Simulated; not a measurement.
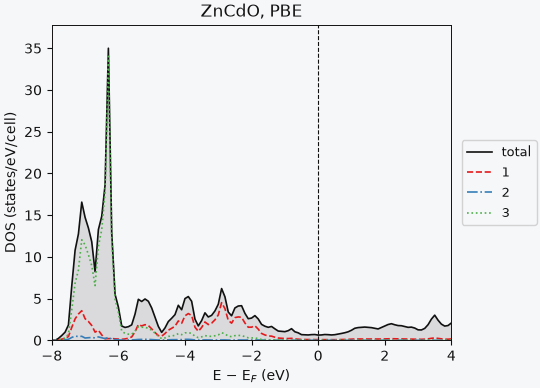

Density of states. Energies are counted from the Fermi level. The partial curves are projected on Löwdin-orthogonalised atomic shells; they sum to less than the total at higher energies, where shells without a projector contribute.

System: ZnCdO, space group Pmn2_1 (No. 31), 6 atoms in the cell; a = 3.16 Å, b = 5.60 Å, c = 5.44 Å, α = 90.00°, β = 90.00°, γ = 90.00°.

Method: DFT PBE, scalar-relativistic, plane waves, PAW, no spin polarisation, 12×8×8 k mesh, 420 eV cutoff, Gaussian smearing of 0.1 eV.

Assign each number in the legend. The candidates: Cd 4d, O 2p, Zn 3d.

1 is O 2p; 2 is Cd 4d; 3 is Zn 3d.

What is the density of states at the Fermi level?

It is a metal. The density of states at the Fermi level is about 0.67 per eV and cell (mean within 0.25 eV), or 0.11 per atom.

The structure is an invented one, so it need not be a known or stable phase.

Cost: the PBE single point behind this (6 atoms in its input) took 4.2 min of wall time on one thread of Intel Xeon at 2.7 GHz, with a peak memory of 1.2 GiB. The host was shared with other jobs. The program was a development build.
